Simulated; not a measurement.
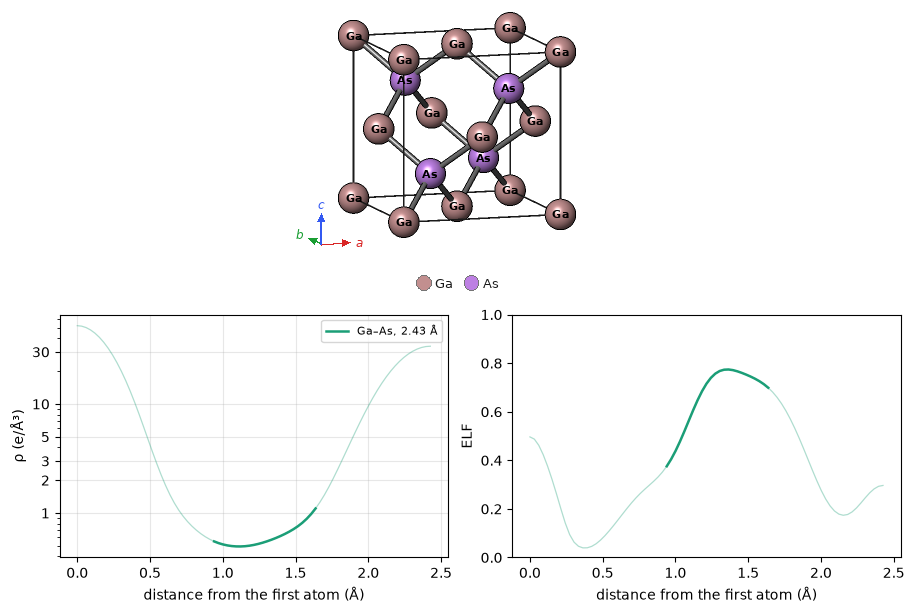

Figure. GaAs. Valence charge density (pseudo) and ELF along straight lines between neighbouring atoms. Thin, pale parts lie inside the atomic spheres. The structure is drawn too.

Space group F-43m; a structure from a database of computed crystals, not necessarily the ambient phase.

Computed with DFT LDA, scalar-relativistic, plane waves, PAW.

Core electrons are frozen (PAW), and the valence fields are smoothed inside the atomic spheres.

Input file:

```
crystal:
  lattice:
    - [0.0, 2.87509105, 2.87509105]
    - [2.87509105, 0.0, 2.87509105]
    - [2.87509105, 2.87509105, 0.0]
  atoms:
    - { symbol: Ga, position: [0.0, 0.0, 0.0] }
    - { symbol: As, position: [0.75, 0.75, 0.75] }
basis:
  ecutwfc: 420
kpoints:
  mp_grid: { grid: [12, 12, 12] }
hamiltonian:
  xc: lda
scf:
  occupations: { method: gaussian, width: 0.1 }
output:
  forces: true
  stress: true
  eigenvalues: true
  write_density: true
  write_potential: true
  elf: true
  volumetric_format: npy
relax:
  adjacent_minimum: "off"
  f_tol: 0.005
  max_steps: 80
  cell: { stress_tol: 0.05 }
```

Run with:

```sh
dft run input.yaml --threads 4 --pin off --max-ram 8192MiB --backend cpu --events-out ev --progress --plain --runs-dir out
```

Below, planes, directions and counts refer to the conventional cell (a = 5.60 Å, b = 5.60 Å, c = 5.60 Å, α = 90.00°, β = 90.00°, γ = 90.00°).

The fields are those of the relaxed geometry.

What can be read from the curves?

Ga–As (2.43 Å): ρ is about 0.51 e/Å³ halfway; the ELF peaks at about 0.75 between the atoms, as expected for localised, covalent bonding.

Timing: the LDA cell relaxation behind this (2 atoms in its input) took 19 s of wall time on 4 threads of Intel Xeon at 2.7 GHz, with a peak memory of 0.47 GiB. The host was shared with other jobs. The program was a development build.
